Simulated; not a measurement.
**Run report: AlGaAs$_{2}$, single-point calculation**

AlGaAs$_{2}$ (R3m, 4 atoms in the cell), computed with DFT r2SCAN, scalar-relativistic, plane waves, PAW, no spin polarisation.

The structure derives from a Materials Project entry. It belongs to a series of runs on one base structure; here: the database's cell and atoms. Figures and captions count atoms from 1; the log counts them from 0 in places.

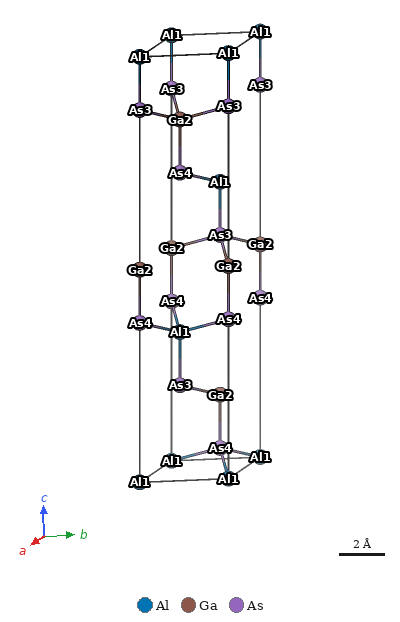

Figure 1. The structure as given in the input (ball-and-stick view of the cell 3 times as large as that of the calculation, set on its symmetry axes, seen slightly off an axis; atoms are numbered from 1 in the order of the input). Near neighbours in the crystal (not all of them lie inside the picture): Al has 4 As at 2.45 to 2.46 Å; Ga has 4 As at 2.46 Å; As has 1 Al at 2.46 Å and 3 Ga at 2.46 Å; As has 3 Al at 2.45 Å and 1 Ga at 2.46 Å.

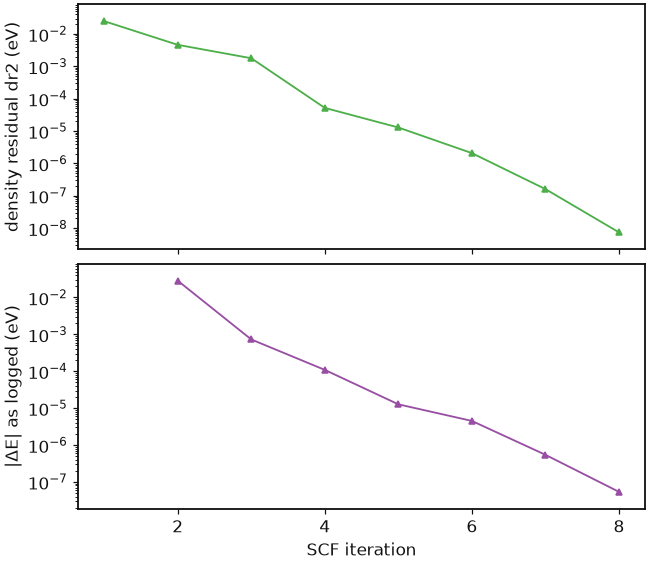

Figure 2. Convergence of the self-consistent field: density residual dr2 and size of the energy change against the SCF iteration. The residual falls at every step.

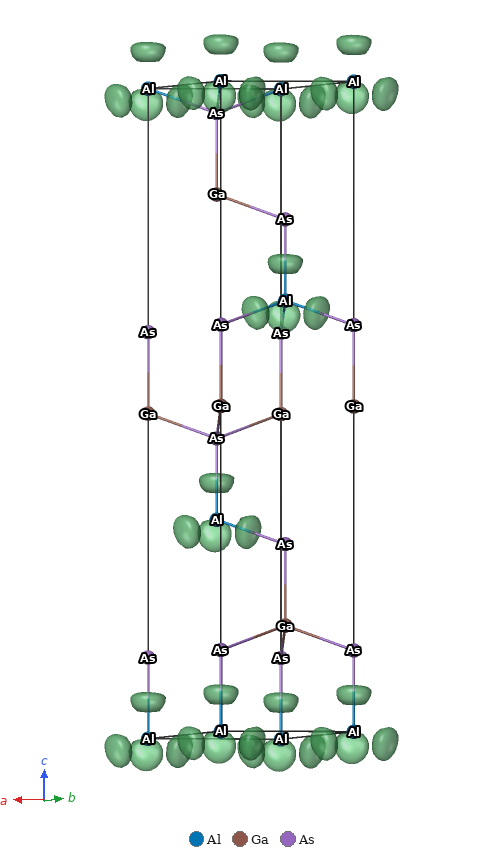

Figure 3. Isosurface of the electron localisation function at 0.85 (green), seen at an oblique angle. Core shells and regions of very low density are left out. Sticks mark near contacts. The outline is the cell set on symmetry axes. Ga–As (2.46 Å): the ELF peaks at about 0.80 between the atoms, which marks localised, shared-pair bonding. In a PAW calculation such maps are meaningful between the atoms, not at the nuclei.

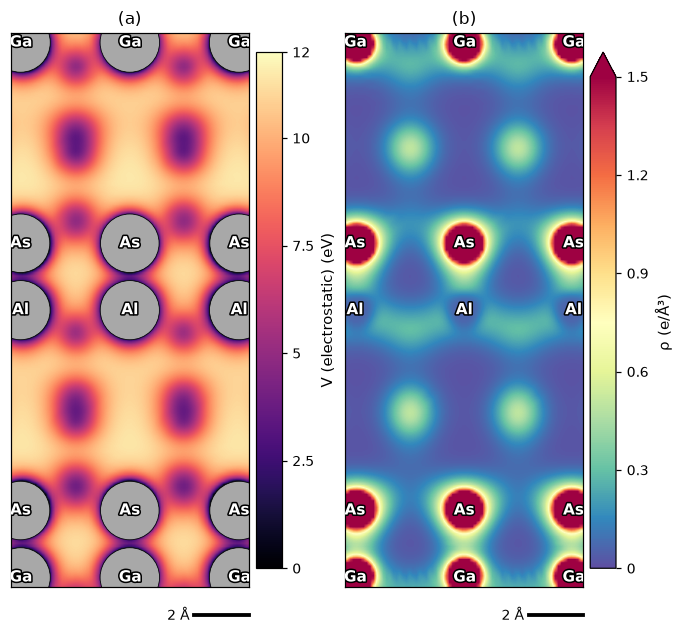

Figure 4. (a) electrostatic potential (local pseudopotential plus Hartree) felt by an electron; (b) valence pseudo-density on the (010) plane of the conventional cell. Grey discs, where drawn, cover atomic cores. Atoms in the plane: Al, Ga and As. Al–As (2.46 Å): the density is about 0.49 e/Å³ at the midpoint. Ga–As (2.46 Å): ρ is about 0.49 e/Å³ halfway. Away from the nuclei the density in this plane falls to 0.02 e/Å³ at its lowest. Outside the cores the potential energy rises away from the atoms and is highest about 2.4 Å from the nearest atoms; outside the discs it spans about 11 eV, and its zero is arbitrary.

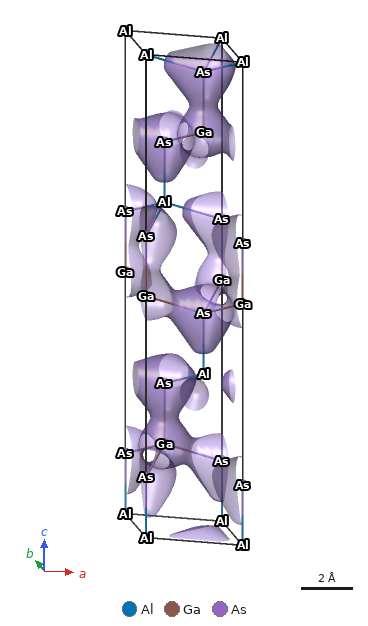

Figure 5. Isosurface of the valence charge density (pseudo) at 0.3 e/Å³ (purple), seen slightly off an axis. Sticks mark near contacts. The outline is the cell set on symmetry axes. At this value the density is joined into sheets; it holds about 85 % of the electrons treated as valence (semicore included). On the grid the lowest density along these lines, outside the cores, is 0.36 e/Å³ (Al–As, 2.45 Å) and 0.47 e/Å³ (Ga–As, 2.46 Å).

The input that produced these results follows, with the program's output.

### Input
```yaml
crystal:
  lattice:
    - [2.0056614335, 1.1579691685, 6.5458783057]
    - [-2.0056614335, 1.1579691685, 6.5458783057]
    - [0.0, -2.3159383371, 6.5458783057]
  atoms:
    - { symbol: Al, position: [0.99975888, 0.99975888, 0.99975888] }
    - { symbol: Ga, position: [0.50012895, 0.50012895, 0.50012895] }
    - { symbol: As, position: [0.12484424, 0.12484424, 0.12484424] }
    - { symbol: As, position: [0.62526893, 0.62526893, 0.62526893] }
basis:
  ecutwfc: 500
kpoints:
  mp_grid: { grid: [12, 12, 12] }
hamiltonian:
  xc: r2scan
scf:
  occupations: { method: gaussian, width: 0.02 }
output:
  forces: true
  stress: true
  eigenvalues: true
  populations: true
  write_density: true
  write_potential: true
  elf: true
  volumetric_format: npy
```

Run as:
```bash
dft run input.yaml --threads 1 --pin off --max-ram 2560MiB --backend cpu --events-out ev --progress --plain --runs-dir out
```

### Log
```
basis.fft_grid_basis auto: the FFT boxes are laid along the combinations [[1, -1, 0], [0, 1, 0], [0, -1, 1]] of the cell's own vectors, 4.011, 6.943 and 4.011 Å long. The dense box has 30×54×30 points. Along the cell's own vectors, as sized, it would have 54×54×54, 3.24 times as many. Of the 6 symmetry operations that the crystal satisfies within crystal.symmetry.tolerance (time reversal apart; of a slab, those that keep its plane) the dense box along the cell's own vectors carries 6, and the one as laid loses 4 of those. basis.fft_grid_basis: typed keeps the cell's own vectors: state it where this run's energies or levels are differenced outside the engine with another run's, or held beside a run that keeps those vectors. Those combinations have planes normal to reciprocal vector 3, as the cell's own vectors have. Each planar average written beside output.write_density, output.write_potential has a row for each plane of the box: 30. The volumetric files lie along those combinations, not along the cell's own vectors: a cube or XSF file states them, and fields.json those of NumPy files.
Engine: dft, x86_64-unknown-linux-gnu
Pseudopotentials: kind: paw
Pseudopotential: Al, paw, valence charge 3, recommended cutoff 500 eV (meta_gga), Al.paw
Pseudopotential: Ga, paw, valence charge 13, recommended cutoff 500 eV (meta_gga), Ga.paw
Pseudopotential: As, paw, valence charge 15, recommended cutoff 500 eV (meta_gga), As.paw
Functional definition: r2SCAN
  parameter k0 = 0.174
  parameter k1 = 0.065
  parameter a1 = 4.9479
  exchange = r2scan_x(k0 = k0, k1 = k1, a1 = a1)
  correlation = r2scan_c
Crystal: 4 atoms, lattice volume = 91.217 Å³
Basis set: ecut = 500 eV, 2309 PW (Γ), FFT grids on a1−a2, a2, −a2+a3, exchange–correlation on 120×216×120 points (64 copies of the dense FFT grid, shifted against one another)
Bands: 28, of which v1, the nominal top of the filled ones, is band 23 counted from 1 (22 counted from 0)
Symmetry: 6 space group operations
Space group: R3m (ITA 160), of the structure as read, at distance tolerance 4.5e-5 Å
k-points: 189 of 1728 (time reversal used)
Non-local potential: Al, projectors of the file, l = 0: 2, l = 1: 2, l = 2: 1
Non-local potential: Ga, projectors of the file, l = 0: 2, l = 1: 2, l = 2: 3, l = 3: 1
Non-local potential: As, projectors of the file, l = 0: 2, l = 1: 2, l = 2: 3, l = 3: 1
PAW form: soft (Blöchl's): semilocal exchange-correlation on the pseudo side does not see the compensation charge
PAW frozen core: Al, regenerated for the run's functional (the file was generated under x = pbe(κ = 0.804, μ = 0.2195149727645171), c = pbe(β = 0.06672455060314922))
PAW frozen core: Ga, regenerated for the run's functional (the file was generated under x = pbe(κ = 0.804, μ = 0.2195149727645171), c = pbe(β = 0.06672455060314922))
PAW frozen core: As, regenerated for the run's functional (the file was generated under x = pbe(κ = 0.804, μ = 0.2195149727645171), c = pbe(β = 0.06672455060314922))
PAW one-centre angular grid: Al, 302 points (default); XC on 160 Gauss nodes
PAW one-centre angular grid: Ga, 590 points (default); XC on 160 Gauss nodes
PAW one-centre angular grid: As, 590 points (default); XC on 160 Gauss nodes
Initial density: superposition of atomic densities (neutral atoms: chi_scale 0, normalization atom), corrected by the library's trained network
Initial wavefunctions: pseudopotential atomic-orbital guess
Functional: x = r2scan, c = r2scan; τ floored in thin density (d = 2e-4 eV/Å³)
SCF iter   1: F=—  HF=-14061.961959 eV  |F-HF|=—  |Δ(HF+E_count)|=         —  Δρ=6.08e-3  dr2=2.49e-2  dr2_τ=1.31e-2  ethr=1.77e-3  ⟨swp⟩=6.6  Hψ=23722  notcnv=0
preconditioner: auto → Resta (q_TF=auto, 2.434 Å⁻¹)  ε∞=3.2  [insulator: Δε(μ)=1.267 eV  Ē_g=13.329 eV  σ=0.020 eV  W_gap=1.00  n_scr=28 (ndim 8)  ℏωp=19.8 eV  f_vac=0.038  D(μ)=0.00/eV (n_scr^D=0)  ε∞_Penn≈3.2]
SCF iter   2: F=—  HF=-14061.990576 eV  |F-HF|=—  |Δ(HF+E_count)|=   2.86e-2  Δρ=2.01e-3  dr2=4.62e-3  dr2_τ=5.78e-5  ethr=5.42e-5  ⟨swp⟩=3.0  Hψ=12635  notcnv=0  defer=189
SCF iter   3: F=—  HF=-14061.989847 eV  |F-HF|=—  |Δ(HF+E_count)|=   7.29e-4  Δρ=1.52e-3  dr2=1.78e-3  dr2_τ=1.27e-5  ethr=1.00e-5  ⟨swp⟩=2.0  Hψ=8324  notcnv=0  defer=189
SCF iter   4: F=—  HF=-14061.989738 eV  |F-HF|=—  |Δ(HF+E_count)|=   1.09e-4  Δρ=2.48e-4  dr2=5.20e-5  dr2_τ=1.79e-6  ethr=3.87e-6  ⟨swp⟩=3.0  Hψ=9959  notcnv=0  defer=189
SCF iter   5: F=—  HF=-14061.989725 eV  |F-HF|=—  |Δ(HF+E_count)|=   1.27e-5  Δρ=1.23e-4  dr2=1.29e-5  dr2_τ=2.34e-7  ethr=1.13e-7  ⟨swp⟩=2.0  Hψ=9478  notcnv=0  defer=189
SCF iter   6: F=—  HF=-14061.989730 eV  |F-HF|=—  |Δ(HF+E_count)|=   4.50e-6  Δρ=3.62e-5  dr2=2.08e-6  dr2_τ=2.28e-8  ethr=2.80e-8  ⟨swp⟩=2.6  Hψ=7187  notcnv=0  defer=189
SCF iter   7: F=—  HF=-14061.989730 eV  |F-HF|=—  |Δ(HF+E_count)|=   5.43e-7  Δρ=1.05e-5  dr2=1.61e-7  dr2_τ=8.83e-10  ethr=4.53e-9  ⟨swp⟩=2.0  Hψ=6239  notcnv=0  defer=189
SCF iter   8: F=-14061.989731 eV  HF=-14061.989731 eV  |F-HF|=2.53e-9  |Δ(HF+E_count)|=   5.37e-8  Δρ=2.43e-6  dr2=7.42e-9  dr2_τ=1.31e-10  ethr=2.17e-10  ⟨swp⟩=13.0  Hψ=37365  notcnv=0
SCF 1 converged in 8 iterations: F = -14061.989731 eV  dr2 = 7.42e-9
  greatest PAW one-centre occupation: 0.999 electrons in one spin orbital (limit 2), on the As atom at site 2 (counted from 0), in its partial waves of l = 2
SCF converged after 8 iterations
Free energy (F): -14061.989731 eV
Harris-Foulkes:  -14061.989731 eV  (|F-HF|=2.53e-9)
Internal energy: -14061.989731 eV  (E = F + TS)
E sigma→0 (E₀):  -14061.989731 eV
Fermi energy:    7.631749 eV
--- Per-component energies (eV) ---
  E_band       = -618.768329
  E_kinetic    = 345.267632
  E_local      = -6401.346300  (includes V_loc(G=0)·N_el)
  E_nonlocal   = -902.929870
  E_hartree    = 3288.346743
  E_xc         = -247.729713
  E_vxc        = -259.439652  (∫ρ·V_xc dr)
  E_paw        = -6173.456196  (= ΣΔE_a)
  E_vpaw       = 9.939115  (= ΣTr[D̂ρ^β])
  E_aug_tail   = -0.000051  (compensation charges beyond the density's cutoff)
  E_vtau       = 13.048096  (kinetic-family band-sum trace: ∫τ·v_τ [+ j·A + Jᵃ·Aᵃ] dr)
  E_ewald      = -3966.513982
  E_core_change = -3.627993  (= ΣΔE_core)
  E_smearing   = -0.000000  (= −TS)
  E_closure    = 0.000000  (closes the sum)
  Σ components = -14061.989731   (vs F -14061.989731, Δ=0.00e0)
--- Forces (eV/Å), atoms counted from 1 ---
  atom   1  Al     0.00000000     0.00000000    -0.01981198
  atom   2  Ga     0.00000000    -0.00000000     0.01462116
  atom   3  As     0.00000000    -0.00000000     0.01311115
  atom   4  As     0.00000000     0.00000000    -0.00791034
  max |Σ_I F_I| component: 9.99e-6 eV/Å
--- Stress (GPa, compression-positive) ---
        0.051388       0.000000       0.000000
        0.000000       0.051388      -0.000000
        0.000000      -0.000000       0.114494
  P = ⅓ Tr σ = 0.0724 GPa (0.724 kbar)
--- Band table (eV; the first three rows and the last of 189) ---
  k-point 0: bands = ["-28.5117", "-28.5117", "-28.4883", "-28.4848", "-28.4848", "-28.3454", "-28.3321", "-28.3321", "-28.3136", "-28.3136", "-8.0912", "-8.0373", "-8.0373", "-7.9641", "-7.9641", "-5.7744", "-4.1032", "0.7331", "5.9180", "5.9180", "6.9394", "6.9602", "6.9602", "8.3031", "9.4248", "11.3217", "11.3217", "11.3273"]
  k-point 1: bands = ["-28.5117", "-28.5116", "-28.4883", "-28.4848", "-28.4848", "-28.3454", "-28.3322", "-28.3321", "-28.3136", "-28.3135", "-8.0915", "-8.0396", "-8.0353", "-7.9651", "-7.9640", "-5.7020", "-4.0581", "0.7872", "5.3666", "5.8279", "6.1640", "6.7857", "6.8280", "8.9932", "9.9070", "11.1919", "11.5807", "11.5889"]
  k-point 2: bands = ["-28.5117", "-28.5113", "-28.4881", "-28.4849", "-28.4848", "-28.3452", "-28.3323", "-28.3321", "-28.3136", "-28.3132", "-8.0940", "-8.0438", "-8.0302", "-7.9677", "-7.9633", "-5.4898", "-3.9326", "0.9282", "4.3532", "4.9398", "5.6077", "6.3796", "6.4844", "9.7281", "10.4604", "10.9950", "12.0133", "12.2085"]
  k-point 188: bands = ["-28.5117", "-28.5117", "-28.4883", "-28.4848", "-28.4848", "-28.3454", "-28.3321", "-28.3321", "-28.3136", "-28.3136", "-8.0932", "-8.0373", "-8.0373", "-7.9641", "-7.9641", "-5.2601", "-4.9441", "2.8547", "3.4979", "6.2028", "6.2028", "6.5081", "6.5081", "8.9903", "9.8131", "12.0127", "12.0127", "12.1686"]
--- Löwdin populations: 4 sites ---
  site symbol       q [e]
     0     Al      2.5520
     1     Ga     12.8937
     2     As     15.1393
     3     As     15.3155
  spilling = 0.002162 (of n_electrons = 46.000000)
```

### File populations.tsv
```
# site	symbol	l	j	q
# orbitals = lowdin
# n_electrons = 46.000000
# spilling = 0.002162
0	Al	0_3S	-	0.852048
0	Al	1_3P	-	1.699965
1	Ga	0_4S	-	1.091976
1	Ga	1_4P	-	1.813334
1	Ga	2_3D	-	9.988433
2	As	0_4S	-	1.451018
2	As	1_4P	-	3.691598
2	As	2_3D	-	9.996657
3	As	0_4S	-	1.444224
3	As	1_4P	-	3.875007
3	As	2_3D	-	9.996292
```

### Key numbers

| quantity | value |
| --- | --- |
| outcome | converged |
| space group (tolerance 0.01 Å) | R3m (160) |
| electrons treated | 46 |
| free energy | −14061.9897 eV |
| Fermi energy | 7.632 eV |
| gap on the k-point mesh | 1.34 eV |
| pressure | 0.07 GPa |
| largest force (length of the vector) | 0.020 eV/Å |
| hardware | 1 thread of Intel Xeon (Sapphire Rapids), 32 GiB of memory available, shared host |
| wall time | 87 s |
| peak memory | 0.88 GiB |
